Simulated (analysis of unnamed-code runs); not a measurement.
# Polaron hop: electron on Fe in K₂FeF₅

In K₂FeF₅ (C2/m) one electron was added, which traps itself on an Fe atom with the lattice distorted round it. The picture follows the energy (PBEsol+U, 64 atoms) while all atoms move in a straight line from the structure with the electron on one atom to that with it on another, 4.1 Å away, keeping the lowest state found at each point.

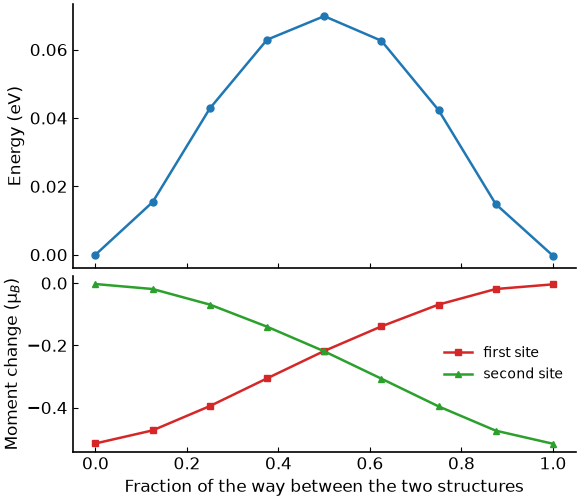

The energy rises to 0.07 eV halfway, and both ends are alike. At the start the electron sits on the first Fe atom, whose moment differs from that in the host by −0.52 μB; at the end it sits on the second. At the top both atoms share it (−0.22 and −0.22 μB). The host's moments were all set parallel; with another order the hop can cost something else. The straight line between the structures isn't the lowest path, and only a few of its points were run, so this is a rough figure for the barrier. Both the trapping and the barrier depend on the U that was chosen. Whether K₂FeF₅ takes this structure at room conditions isn't tested here.

Values given without a source come from calculations.

Measured cost of this study's runs, whether or not they are used above (PBEsol+U, spin-polarised, K2FeF5, 64 atoms, k-mesh 1×1×1, cutoff 420 eV), all on 4 threads of Arm Neoverse V2, shared host:

| run | charge | runs | wall time |
| --- | --- | --- | --- |
| relaxation of atoms | 0 | 1 | 69 s |
| relaxation of atoms | -1 | 2 | 3.2 to 4.6 min each |
| SCF, from a saved state | -1 | 10 | 34 to 41 s each |
| SCF | -1 | 1 | 57 s |

Each time is that of one step. Some steps read the files of earlier runs, which need not all be listed here.
